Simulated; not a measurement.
# CrAgSe2 (R3m): from the first guess to the electronic structure

Task: find the zero-pressure cell of CrAgSe2 (R3m) and describe its electrons.

Computed with an electronic-structure code (DFT PBE, scalar-relativistic, plane waves, PAW, unless a step's input says otherwise).

Spin polarisation is switched off on purpose; where the compound carries moments, volume, stiffness and gap are then not the real material's.

**Measured values to compare with.**

From “The planar triangular S=3/2 magnet AgCrSe2: magnetic frustration, short range correlations, and field tuned anisotropic cycloidal magnetic order”, 2021, arxiv:2109.02582, for a bulk crystal of CrAgSe2 at 300 K: lattice constant a 3.6824 ± 0.0003 Å.

“Localised Ag+ vibrations at the origin of ultralow thermal conductivity in layered thermoelectric AgCrSe2”, 2016, pmc:4802330 reports, for a powder of CrAgSe2 at 300 K: lattice constant c 21.2375 ± 0.0012 Å.

How close the calculation comes is told below.

## 1. The system as given

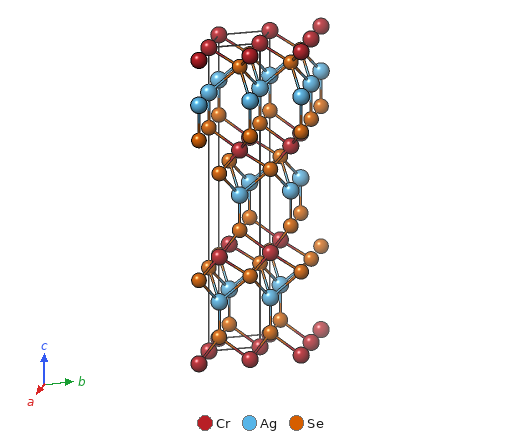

The starting structure, seen slightly off an axis (chromium red, silver blue, selenium orange). 2×2×1 cells are drawn. Atoms on the faces are drawn again on the opposite ones. The cell drawn here is the conventional one.

As a file:

```
CELL_PARAMETERS angstrom
1.84100 1.06290 7.07667
-1.84100 1.06290 7.07667
0.00000 -2.12580 7.07667
ATOMIC_POSITIONS crystal
Cr 0.00000 0.00000 0.00000
Ag 0.14800 0.14800 0.14800
Se 0.26400 0.26400 0.26400
Se 0.72500 0.72500 0.72500
```

## 2. Full relaxation

Input file input.yaml:

```yaml
crystal:
  lattice:
    - [1.841, 1.0629018456, 7.0766666667]
    - [-1.841, 1.0629018456, 7.0766666667]
    - [0.0, -2.1258036912, 7.0766666667]
  atoms:
    - { symbol: Cr, position: [0.0, 0.0, 0.0] }
    - { symbol: Ag, position: [0.148, 0.148, 0.148] }
    - { symbol: Se, position: [0.264, 0.264, 0.264] }
    - { symbol: Se, position: [0.725, 0.725, 0.725] }
basis:
  ecutwfc: 420
  ecutrho_ratio: 4
kpoints:
  mp_grid: { grid: [10, 10, 10] }
hamiltonian:
  xc: pbe
scf:
  occupations: { method: gaussian, width: 0.05 }
output:
  forces: true
  stress: true
  eigenvalues: true
relax:
  f_tol: 0.01
  max_steps: 60
  cell: { stress_tol: 0.04 }
```

Run with:

```bash
$ dft run input.yaml --threads 2 --pin off --max-ram 5120MiB --backend cpu --events-out ev --progress --plain --runs-dir out
```

The log of the run:

```text
Warning: RAYON_NUM_THREADS=2 ignored (pool sized by the plan → 2); use --threads N
basis.fft_grid_basis auto: the FFT boxes are laid along the combinations [[1, 0, -1], [0, 1, -1], [0, 0, 1]] of the cell's own vectors, 3.682, 3.682 and 7.389 Å long. The dense box has 25×25×50 points. Along the cell's own vectors, as sized, it would have 50×50×50, 4.00 times as many. Of the 6 symmetry operations that the crystal satisfies within crystal.symmetry.tolerance (time reversal apart; of a slab, those that keep its plane) the dense box along the cell's own vectors carries 6, and the one as laid loses 4 of those. basis.fft_grid_basis: typed keeps the cell's own vectors: state it where this run's energies or levels are differenced outside the engine with another run's, or held beside a run that keeps those vectors.
Engine: dft, aarch64-unknown-linux-gnu
Pseudopotentials: kind: paw
Pseudopotential: Cr, paw, valence charge 14, recommended cutoff 420 eV (normal), Cr.paw
Pseudopotential: Ag, paw, valence charge 19, recommended cutoff 420 eV (normal), Ag.paw
Pseudopotential: Se, paw, valence charge 16, recommended cutoff 420 eV (normal), Se.paw
Functional definition: PBE
  parameter kappa = 0.804
  parameter beta = 0.06672455060314922
  exchange = pbe_x(kappa = kappa, mu = beta*pi^2/3)
  correlation = pbe_c(beta = beta)
Crystal: 4 atoms, lattice volume = 83.086 Å³
Basis set: ecut = 420 eV, 1637 PW (Γ), FFT grids on a1−a3, a2−a3, a3, exchange–correlation on 50×50×100 points (8 copies of the dense FFT grid, shifted against one another)
Bands: 39, of which v1, the nominal top of the filled ones, is band 33 counted from 1 (32 counted from 0)
Symmetry: 6 space group operations
Space group: R3m (ITA 160), of the structure as read, at distance tolerance 4.4e-5 Å
k-points: 116 of 1000 (time reversal used)
Non-local potential: Cr, projectors of the file, l = 0: 3, l = 1: 2, l = 2: 3, l = 3: 1
Non-local potential: Ag, projectors of the file, l = 0: 3, l = 1: 2, l = 2: 2, l = 3: 1
Non-local potential: Se, projectors of the file, l = 0: 2, l = 1: 2, l = 2: 3, l = 3: 1
PAW form: soft (Blöchl's): semilocal exchange-correlation on the pseudo side does not see the compensation charge
PAW one-centre angular grid: Cr, 590 points (default); XC on 64 Gauss nodes
PAW one-centre angular grid: Ag, 590 points (default); XC on 64 Gauss nodes
PAW one-centre angular grid: Se, 590 points (default); XC on 64 Gauss nodes
Initial density: superposition of atomic densities (neutral atoms: chi_scale 0, normalization atom), corrected by the library's trained network
Initial wavefunctions: pseudopotential atomic-orbital guess
Functional: x = pbe(κ = 0.804, μ = 0.2195149727645171), c = pbe(β = 0.06672455060314922)
SCF iter   1: F=—  HF=-21906.515169 eV  |F-HF|=—  |Δ(HF+E_count)|=         —  Δρ=3.45e-3  dr2=8.66e-3  ethr=1.77e-3  ⟨swp⟩=5.7  Hψ=15187  notcnv=0  defer=1
preconditioner: auto → LDOS  [metal: Δε(μ)=0.002 eV  Ē_g=7.504 eV  σ=0.050 eV  W_gap=0.03  n_scr=28 (ndim 8)  ℏωp=21.9 eV  f_vac=0.064  D(μ)=11.86/eV (n_scr^D=166)  β→1.0]
SCF iter   2: F=—  HF=-21906.519432 eV  |F-HF|=—  |Δ(HF+E_count)|=   4.26e-3  Δρ=5.21e-3  dr2=1.21e-2  ethr=1.33e-5  ⟨swp⟩=2.0  Hψ=9667  notcnv=0  defer=149
SCF iter   3: F=—  HF=-21906.516653 eV  |F-HF|=—  |Δ(HF+E_count)|=   2.78e-3  Δρ=1.77e-3  dr2=1.62e-3  ethr=1.33e-5  ⟨swp⟩=2.0  Hψ=8083  notcnv=0  defer=149
SCF iter   4: F=—  HF=-21906.516350 eV  |F-HF|=—  |Δ(HF+E_count)|=   3.03e-4  Δρ=4.69e-4  dr2=3.55e-4  ethr=2.50e-6  ⟨swp⟩=2.4  Hψ=7588  notcnv=0  defer=149
SCF iter   5: F=—  HF=-21906.516284 eV  |F-HF|=—  |Δ(HF+E_count)|=   6.63e-5  Δρ=1.90e-4  dr2=3.49e-5  ethr=5.46e-7  ⟨swp⟩=2.0  Hψ=5688  notcnv=0  defer=149
SCF iter   6: F=—  HF=-21906.516292 eV  |F-HF|=—  |Δ(HF+E_count)|=   8.00e-6  Δρ=6.92e-5  dr2=7.08e-6  ethr=5.38e-8  ⟨swp⟩=2.0  Hψ=5320  notcnv=0  defer=149
SCF iter   7: F=—  HF=-21906.516292 eV  |F-HF|=—  |Δ(HF+E_count)|=   3.01e-7  Δρ=3.68e-5  dr2=1.59e-6  ethr=1.09e-8  ⟨swp⟩=2.0  Hψ=5241  notcnv=0  defer=149
SCF iter   8: F=—  HF=-21906.516292 eV  |F-HF|=—  |Δ(HF+E_count)|=   2.74e-8  Δρ=1.40e-5  dr2=3.32e-7  ethr=2.45e-9  ⟨swp⟩=1.0  Hψ=4368  notcnv=0  defer=149
SCF iter   9: F=-21906.516291 eV  HF=-21906.516292 eV  |F-HF|=9.02e-9  |Δ(HF+E_count)|=   9.08e-9  Δρ=3.70e-6  dr2=1.34e-8  ethr=1.54e-10  ⟨swp⟩=7.8  Hψ=15958  notcnv=0
SCF 1 converged in 9 iterations: F = -21906.516291 eV  dr2 = 1.34e-8
relax step   1: F+E_penalty+E_count = -21906.51629150 eV  Δ(F+E_penalty+E_count) = +0.000e0 eV  max|allowed force component| = 1.025e0 eV/Å  Δτ_max = 0.0000 Å  P = -2.542 GPa  Ω = 83.086 Å³  (9 SCF iters, dr2 threshold 1.00e-7 eV, accepted)
Crystal: 4 atoms, lattice volume = 78.787 Å³
Basis set: ecut = 420 eV, 1529 PW (Γ), FFT grids on a1−a3, a2−a3, a3, exchange–correlation on 50×50×100 points (8 copies of the dense FFT grid, shifted against one another)
Initial density: handed on by an earlier stage of this run
Initial wavefunctions: those handed on with the density
iter 1 solved again at ethr=7.56e-5 eV; its pass at ethr=3.10e-3 eV (dr2=4.91e-2 eV) is discarded
SCF iter   1: F=—  HF=-21906.619140 eV  |F-HF|=—  |Δ(HF+E_count)|=         —  Δρ=6.48e-3  dr2=4.90e-2  ethr=7.56e-5  ⟨swp⟩=1.1  Hψ=19937  notcnv=0
preconditioner: auto → LDOS  [metal: Δε(μ)=0.001 eV  Ē_g=7.735 eV  σ=0.050 eV  W_gap=0.01  n_scr=28 (ndim 8)  ℏωp=22.5 eV  f_vac=0.056  D(μ)=10.60/eV (n_scr^D=148)  β→1.0]
SCF iter   2: F=—  HF=-21906.618002 eV  |F-HF|=—  |Δ(HF+E_count)|=   1.14e-3  Δρ=5.48e-3  dr2=1.21e-2  ethr=7.54e-5  ⟨swp⟩=2.0  Hψ=6730  notcnv=0
SCF iter   3: F=—  HF=-21906.615185 eV  |F-HF|=—  |Δ(HF+E_count)|=   2.82e-3  Δρ=3.01e-3  dr2=5.17e-3  ethr=1.87e-5  ⟨swp⟩=2.0  Hψ=8659  notcnv=0
SCF iter   4: F=—  HF=-21906.614315 eV  |F-HF|=—  |Δ(HF+E_count)|=   8.70e-4  Δρ=8.52e-4  dr2=1.30e-3  ethr=7.96e-6  ⟨swp⟩=1.3  Hψ=4556  notcnv=0
SCF iter   5: F=—  HF=-21906.614202 eV  |F-HF|=—  |Δ(HF+E_count)|=   1.13e-4  Δρ=5.09e-4  dr2=3.44e-4  ethr=2.01e-6  ⟨swp⟩=1.1  Hψ=4580  notcnv=0
SCF iter   6: F=—  HF=-21906.614162 eV  |F-HF|=—  |Δ(HF+E_count)|=   4.02e-5  Δρ=1.28e-4  dr2=1.70e-5  ethr=5.29e-7  ⟨swp⟩=1.0  Hψ=4522  notcnv=0
SCF iter   7: F=—  HF=-21906.614162 eV  |F-HF|=—  |Δ(HF+E_count)|=   4.45e-7  Δρ=3.75e-5  dr2=9.83e-7  ethr=2.62e-8  ⟨swp⟩=2.0  Hψ=5648  notcnv=0
SCF iter   8: F=-21906.614162 eV  HF=-21906.614163 eV  |F-HF|=9.90e-8  |Δ(HF+E_count)|=   2.58e-7  Δρ=1.26e-5  dr2=1.70e-7  ethr=6.15e-10  ⟨swp⟩=5.1  Hψ=17023  notcnv=0
SCF 2 converged in 8 iterations: F = -21906.614162 eV  dr2 = 1.70e-7
relax step   2: F+E_penalty+E_count = -21906.61416243 eV  Δ(F+E_penalty+E_count) = -9.787e-2 eV  max|allowed force component| = 4.222e-1 eV/Å  Δτ_max = 0.0429 Å  P = +1.174 GPa  Ω = 78.787 Å³  energy of the carried Pulay correction = +9.062e-4 eV  (8 SCF iters, dr2 threshold 4.00e-7 eV, accepted)
Crystal: 4 atoms, lattice volume = 77.327 Å³
Basis set: ecut = 420 eV, 1493 PW (Γ), FFT grids on a1−a3, a2−a3, a3, exchange–correlation on 50×50×100 points (8 copies of the dense FFT grid, shifted against one another)
iter 1 solved again at ethr=4.00e-5 eV; its pass at ethr=3.10e-3 eV (dr2=2.60e-2 eV) is discarded
SCF iter   1: F=—  HF=-21906.677042 eV  |F-HF|=—  |Δ(HF+E_count)|=         —  Δρ=5.83e-3  dr2=2.61e-2  ethr=4.00e-5  ⟨swp⟩=1.2  Hψ=20593  notcnv=0
preconditioner: auto → LDOS  [metal: Δε(μ)=0.003 eV  Ē_g=7.795 eV  σ=0.050 eV  W_gap=0.04  n_scr=30 (ndim 8)  ℏωp=22.7 eV  f_vac=0.043  D(μ)=8.81/eV (n_scr^D=130)  β→1.0]
SCF iter   2: F=—  HF=-21906.676263 eV  |F-HF|=—  |Δ(HF+E_count)|=   7.79e-4  Δρ=5.15e-3  dr2=1.35e-2  ethr=4.00e-5  ⟨swp⟩=2.3  Hψ=8817  notcnv=0
SCF iter   3: F=—  HF=-21906.673000 eV  |F-HF|=—  |Δ(HF+E_count)|=   3.26e-3  Δρ=2.87e-3  dr2=3.28e-3  ethr=2.07e-5  ⟨swp⟩=2.0  Hψ=7975  notcnv=0
SCF iter   4: F=—  HF=-21906.672317 eV  |F-HF|=—  |Δ(HF+E_count)|=   6.83e-4  Δρ=7.77e-4  dr2=6.64e-4  ethr=5.05e-6  ⟨swp⟩=1.2  Hψ=4550  notcnv=0
SCF iter   5: F=—  HF=-21906.672229 eV  |F-HF|=—  |Δ(HF+E_count)|=   8.80e-5  Δρ=2.42e-4  dr2=7.24e-5  ethr=1.02e-6  ⟨swp⟩=2.0  Hψ=5905  notcnv=0
SCF iter   6: F=—  HF=-21906.672215 eV  |F-HF|=—  |Δ(HF+E_count)|=   1.33e-5  Δρ=1.29e-4  dr2=1.67e-5  ethr=1.11e-7  ⟨swp⟩=2.3  Hψ=7129  notcnv=0
SCF iter   7: F=—  HF=-21906.672215 eV  |F-HF|=—  |Δ(HF+E_count)|=   8.03e-7  Δρ=4.58e-5  dr2=2.69e-6  ethr=2.56e-8  ⟨swp⟩=1.6  Hψ=4705  notcnv=0
SCF iter   8: F=-21906.672214 eV  HF=-21906.672214 eV  |F-HF|=3.28e-7  |Δ(HF+E_count)|=   1.09e-7  Δρ=1.70e-5  dr2=3.78e-7  ethr=6.15e-10  ⟨swp⟩=3.1  Hψ=17129  notcnv=0
SCF 3 converged in 8 iterations: F = -21906.672214 eV  dr2 = 3.78e-7
relax step   3: F+E_penalty+E_count = -21906.67221413 eV  Δ(F+E_penalty+E_count) = -5.805e-2 eV  max|allowed force component| = 2.907e-1 eV/Å  Δτ_max = 0.0446 Å  P = +1.374 GPa  Ω = 77.327 Å³  energy of the carried Pulay correction = +1.225e-3 eV  (8 SCF iters, dr2 threshold 4.00e-7 eV, accepted)
[... from here on, the SCF cycles and remarks between the steps are left out ...]
relax step   4: F+E_penalty+E_count = -21906.75767263 eV  Δ(F+E_penalty+E_count) = -8.546e-2 eV  max|allowed force component| = 4.183e-1 eV/Å  Δτ_max = 0.0721 Å  P = -0.051 GPa  Ω = 76.783 Å³  energy of the carried Pulay correction = +1.345e-3 eV  (8 SCF iters, dr2 threshold 4.00e-7 eV, accepted)
relax step   5: F+E_penalty+E_count = -21906.82228326 eV  Δ(F+E_penalty+E_count) = -6.461e-2 eV  max|allowed force component| = 3.724e-1 eV/Å  Δτ_max = 0.0671 Å  P = -0.217 GPa  Ω = 75.159 Å³  energy of the carried Pulay correction = +1.709e-3 eV  (7 SCF iters, dr2 threshold 4.00e-7 eV, accepted)
relax step   6: F+E_penalty+E_count = -21906.83784111 eV  Δ(F+E_penalty+E_count) = -1.556e-2 eV  max|allowed force component| = 2.106e-1 eV/Å  Δτ_max = 0.0765 Å  P = +0.457 GPa  Ω = 75.361 Å³  energy of the carried Pulay correction = +1.663e-3 eV  (7 SCF iters, dr2 threshold 4.00e-7 eV, accepted)
relax step   7: F+E_penalty+E_count = -21906.84067000 eV  Δ(F+E_penalty+E_count) = -2.829e-3 eV  max|allowed force component| = 7.445e-2 eV/Å  Δτ_max = 0.0210 Å  P = +0.160 GPa  Ω = 75.106 Å³  energy of the carried Pulay correction = +1.721e-3 eV  (6 SCF iters, dr2 threshold 4.00e-7 eV, accepted)
relax step   8: F+E_penalty+E_count = -21906.84108801 eV  Δ(F+E_penalty+E_count) = -4.180e-4 eV  max|allowed force component| = 2.847e-2 eV/Å  Δτ_max = 0.0092 Å  P = -0.165 GPa  Ω = 75.487 Å³  energy of the carried Pulay correction = +1.635e-3 eV  (6 SCF iters, dr2 threshold 3.46e-7 eV, accepted)
relax step   9: F+E_penalty+E_count = -21906.84122390 eV  Δ(F+E_penalty+E_count) = -1.359e-4 eV  max|allowed force component| = 9.969e-3 eV/Å  Δτ_max = 0.0019 Å  P = +0.094 GPa  Ω = 75.280 Å³  energy of the carried Pulay correction = +1.682e-3 eV  (6 SCF iters, dr2 threshold 1.45e-7 eV, accepted)
relax step  10: F+E_penalty+E_count = -21906.84123053 eV  Δ(F+E_penalty+E_count) = -6.628e-6 eV  max|allowed force component| = 5.743e-4 eV/Å  Δτ_max = 0.0002 Å  P = +0.001 GPa  Ω = 75.354 Å³  energy of the carried Pulay correction = +1.665e-3 eV  (5 SCF iters, dr2 threshold 3.96e-8 eV, accepted)
relax step  11: F+E_penalty+E_count = -21906.84714904 eV  Δ(F+E_penalty+E_count) = -5.919e-3 eV  max|allowed force component| = 2.314e-3 eV/Å  Δτ_max = 0.0000 Å  P = +0.195 GPa  Ω = 75.354 Å³  stress off target by 5.47e-1 GPa  SCF on the basis re-selected at this cell (its energy is not comparable with the rows above)  (9 SCF iters)
relax step  12: F+E_penalty+E_count = -21906.84833569 eV  Δ(F+E_penalty+E_count) = -1.187e-3 eV  max|allowed force component| = 4.975e-3 eV/Å  Δτ_max = 0.0083 Å  P = +0.025 GPa  Ω = 75.508 Å³  energy of the carried Pulay correction = -3.988e-5 eV  (6 SCF iters, dr2 threshold 4.00e-7 eV, accepted)
relax step  13: F+E_penalty+E_count = -21906.84843064 eV  Δ(F+E_penalty+E_count) = -9.495e-5 eV  max|allowed force component| = 1.721e-3 eV/Å  Δτ_max = 0.0041 Å  P = -0.014 GPa  Ω = 75.551 Å³  energy of the carried Pulay correction = -5.209e-5 eV  (6 SCF iters, dr2 threshold 3.78e-8 eV, accepted)
iter 1 solved again at ethr=8.79e-8 eV; its pass at ethr=3.10e-3 eV (dr2=5.71e-5 eV) is discarded
SCF iter   1: F=—  HF=-21906.848081 eV  |F-HF|=—  |Δ(HF+E_count)|=         —  Δρ=2.55e-4  dr2=1.07e-6  ethr=8.79e-8  ⟨swp⟩=3.0  Hψ=26240  notcnv=0
preconditioner: auto → LDOS  [metal: Δε(μ)=0.023 eV  Ē_g=7.716 eV  σ=0.050 eV  W_gap=0.25  n_scr=30 (ndim 8)  ℏωp=23.0 eV  f_vac=0.011  D(μ)=3.54/eV (n_scr^D=36)  β→1.0]
SCF iter   2: F=—  HF=-21906.848492 eV  |F-HF|=—  |Δ(HF+E_count)|=   4.10e-4  Δρ=9.34e-6  dr2=1.03e-7  ethr=1.65e-9  ⟨swp⟩=2.0  Hψ=6087  notcnv=0
SCF iter   3: F=—  HF=-21906.848492 eV  |F-HF|=—  |Δ(HF+E_count)|=   4.56e-9  Δρ=5.36e-6  dr2=1.81e-8  ethr=1.58e-10  ⟨swp⟩=2.0  Hψ=5633  notcnv=0
SCF iter   4: F=—  HF=-21906.848492 eV  |F-HF|=—  |Δ(HF+E_count)|=   3.21e-9  Δρ=1.14e-6  dr2=5.26e-10  ethr=2.78e-11  ⟨swp⟩=2.0  Hψ=5989  notcnv=0
SCF iter   5: F=—  HF=-21906.848492 eV  |F-HF|=—  |Δ(HF+E_count)|=  8.73e-11  Δρ=5.12e-7  dr2=2.65e-10  ethr=1.00e-12  ⟨swp⟩=2.2  Hψ=6475  notcnv=0
SCF iter   6: F=-21906.848492 eV  HF=-21906.848492 eV  |F-HF|=1.09e-11  |Δ(HF+E_count)|=  1.46e-11  Δρ=1.07e-7  dr2=1.59e-11  ethr=1.00e-12  ⟨swp⟩=4.0  Hψ=20293  notcnv=0
SCF 14 converged in 6 iterations: F = -21906.848492 eV  dr2 = 1.59e-11
relax step  14: F+E_penalty+E_count = -21906.84849175 eV  Δ(F+E_penalty+E_count) = -6.110e-5 eV  max|allowed force component| = 1.756e-3 eV/Å  Δτ_max = 0.0000 Å  P = -0.014 GPa  Ω = 75.551 Å³  stress off target by 3.44e-2 GPa  SCF on the basis re-selected at this cell (its energy is not comparable with the rows above)  (6 SCF iters)
basis re-selected at this cell: Δ(F+E_penalty+E_count) = -6.110e-5 eV, ΔP = +0.000 GPa vs the last step (what re-selecting the basis moved, of the pressure what is left beyond the Pulay correction that the steps carried, after the strain that the cell walked since its last selection, with what the two solves' SCF thresholds leave and, on support functions, any second-order correction that the steps lacked; it is no measure of the basis error at this ecutwfc). This SCF's stress stands 3.44e-2 GPa from its target on what of the cell is left free (relax.cell.stress_tol is 4.00e-2 GPa) and its largest allowed force component is 1.76e-3 eV/Å (relax.f_tol is 1.00e-2 eV/Å): within both
SCF converged after 6 iterations
Free energy (F): -21906.848492 eV
Harris-Foulkes:  -21906.848492 eV  (|F-HF|=1.09e-11)
Internal energy: -21906.844065 eV  (E = F + TS)
E sigma→0 (E₀):  -21906.846278 eV
Entropy (-TS):   -0.004427 eV (-1.107 meV/atom)
Fermi energy:    12.881242 eV
--- Per-component energies (eV) ---
  E_band       = -1194.571433
  E_kinetic    = 1108.510331
  E_local      = -8637.898082  (includes V_loc(G=0)·N_el)
  E_nonlocal   = -1028.569649
  E_hartree    = 4094.866384
  E_xc         = -532.206048
  E_vxc        = -608.465984  (∫ρ·V_xc dr)
  E_paw        = -8922.592734  (= ΣΔE_a)
  E_vpaw       = -217.880529  (= ΣTr[D̂ρ^β])
  E_aug_tail   = -0.000494  (compensation charges beyond the density's cutoff)
  E_ewald      = -7988.953772
  E_smearing   = -0.004427  (= −TS)
  E_closure    = 0.000000  (closes the sum)
  Σ components = -21906.848492   (vs F -21906.848492, Δ=0.00e0)
--- Forces (eV/Å), atoms counted from 1 ---
  atom   1  Cr     0.00000000    -0.00000000    -0.00065922
  atom   2  Ag     0.00000000    -0.00000000     0.00175536
  atom   3  Se    -0.00000000    -0.00000000    -0.00009707
  atom   4  Se     0.00000000     0.00000000    -0.00099978
  max |Σ_I F_I| component: 7.12e-7 eV/Å
--- Stress (GPa, compression-positive) ---
       -0.003251       0.000000       0.000000
        0.000000      -0.003251       0.000000
        0.000000       0.000000      -0.034388
  P = ⅓ Tr σ = -0.0136 GPa (-0.136 kbar)
--- Band table (eV; the first three rows and the last of 116) ---
  k-point 0: bands = ["-78.8845", "-59.1108", "-42.4009", "-42.3588", "-42.3588", "-35.4654", "-35.4654", "-35.4567", "-35.4567", "-35.4563", "-35.4330", "-35.4330", "-35.4289", "-35.4250", "-35.4250", "-30.4795", "-30.4795", "-30.4560", "-2.4630", "-1.5167", "5.7476", "7.7578", "8.5977", "8.5977", "9.0043", "9.0043", "9.5827", "10.1905", "10.1905", "10.8365", "12.1945", "12.1945", "13.4559", "13.4559", "13.5884", "15.6153", "15.6153", "19.3514", "19.9719"]
  k-point 1: bands = ["-78.8844", "-59.1103", "-42.4007", "-42.3613", "-42.3595", "-35.4655", "-35.4652", "-35.4568", "-35.4565", "-35.4561", "-35.4332", "-35.4330", "-35.4287", "-35.4250", "-35.4246", "-30.4856", "-30.4809", "-30.4545", "-2.3236", "-1.4211", "5.9148", "7.8408", "8.5532", "8.6714", "8.7788", "8.9829", "9.3625", "10.2156", "10.4047", "10.9740", "11.6949", "11.9586", "12.7280", "13.5620", "14.0739", "14.9623", "15.4629", "19.8791", "20.2659"]
  k-point 2: bands = ["-78.8840", "-59.1089", "-42.4000", "-42.3678", "-42.3612", "-35.4657", "-35.4646", "-35.4571", "-35.4560", "-35.4554", "-35.4336", "-35.4329", "-35.4282", "-35.4250", "-35.4237", "-30.5015", "-30.4845", "-30.4507", "-1.9255", "-1.1531", "6.3760", "7.9565", "8.3129", "8.5198", "8.8631", "8.9359", "8.9406", "10.0188", "10.2292", "10.7411", "11.2947", "11.5956", "12.4691", "13.5758", "13.8080", "14.7266", "15.2313", "19.5577", "20.2216"]
  k-point 115: bands = ["-78.8845", "-59.1108", "-42.4010", "-42.3588", "-42.3588", "-35.4654", "-35.4654", "-35.4567", "-35.4567", "-35.4563", "-35.4330", "-35.4330", "-35.4289", "-35.4250", "-35.4250", "-30.4795", "-30.4795", "-30.4560", "-2.4179", "-1.5892", "6.3932", "7.5463", "8.0975", "8.5973", "8.5973", "8.9877", "8.9877", "10.2322", "10.2322", "12.0654", "12.1967", "12.1967", "13.3703", "13.3703", "14.2590", "15.6889", "15.6889", "17.7867", "19.2604"]
--- Relaxed structure (12 steps of the walk, 12 accepted, 2 SCFs on fresh bases) ---
  F+E_penalty+E_count = -21906.84849175 eV   max|allowed force component| = 1.756e-3 eV/Å   (the final SCF, on the basis selected at the relaxed cell)
  cell:  # Å, volume = 75.5510 Å³
    - [1.6361484397062025, 0.9446307420985622, 8.147125988482603]
    - [-1.6361484397062025, 0.9446307420985622, 8.147125988482603]
    - [1.6666253872257358e-33, -1.8892614841971245, 8.147125988482603]
  atoms:
    - { symbol: Cr, position: [-0.007018975268808006, -0.007018975268808006, -0.007018975268808008] }
    - { symbol: Ag, position: [0.15523613915767787, 0.15523613915767787, 0.15523613915767787] }
    - { symbol: Se, position: [0.26412812745235226, 0.26412812745235226, 0.26412812745235226] }
    - { symbol: Se, position: [0.7246547086587778, 0.7246547086587778, 0.7246547086587778] }
```

It took 4.5 min on 2 threads of Arm Neoverse V1, shared host; peak memory 0.58 GiB.

How the relaxation went:

```tsv
step	energy from step 1 (meV/atom)	largest force component (eV/Å)	pressure (GPa)	volume (Å³/atom)
1	0.0	1.025	-2.54	20.771
2	-24.5	0.422	1.17	19.697
3	-39.0	0.291	1.37	19.332
4	-60.3	0.418	-0.05	19.196
5	-76.5	0.372	-0.22	18.790
6	-80.4	0.211	0.46	18.840
7	-81.1	0.074	0.16	18.777
8	-81.2	0.028	-0.17	18.872
9	-81.2	0.010	0.09	18.820
10	-81.2	0.001	0.00	18.838
11	-82.7	0.002	0.19	18.838
12	-83.0	0.005	0.02	18.877
13	-83.0	0.002	-0.01	18.888
14	-83.1	0.002	-0.01	18.888
```

Step 1 is the start. Step 11 repeats a cell on a basis chosen anew, so the energy can jump there without a move. Step 14 repeats the geometry before it on a plane-wave basis chosen anew for the final cell, which leaves the energy as it was.

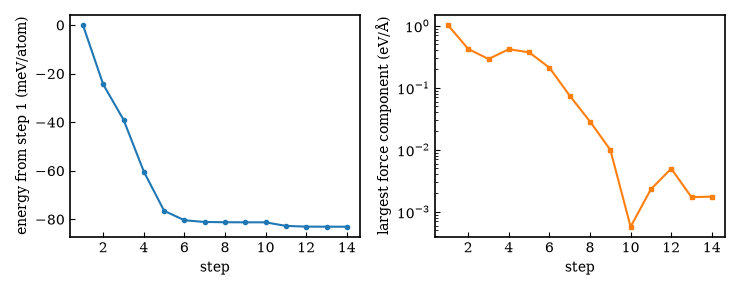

Energy (left) and largest force (right) by step.

In short: volume 18.888 Å³/atom, pressure -0.01 GPa, a metal on this mesh.

[end of part 1 of 2]
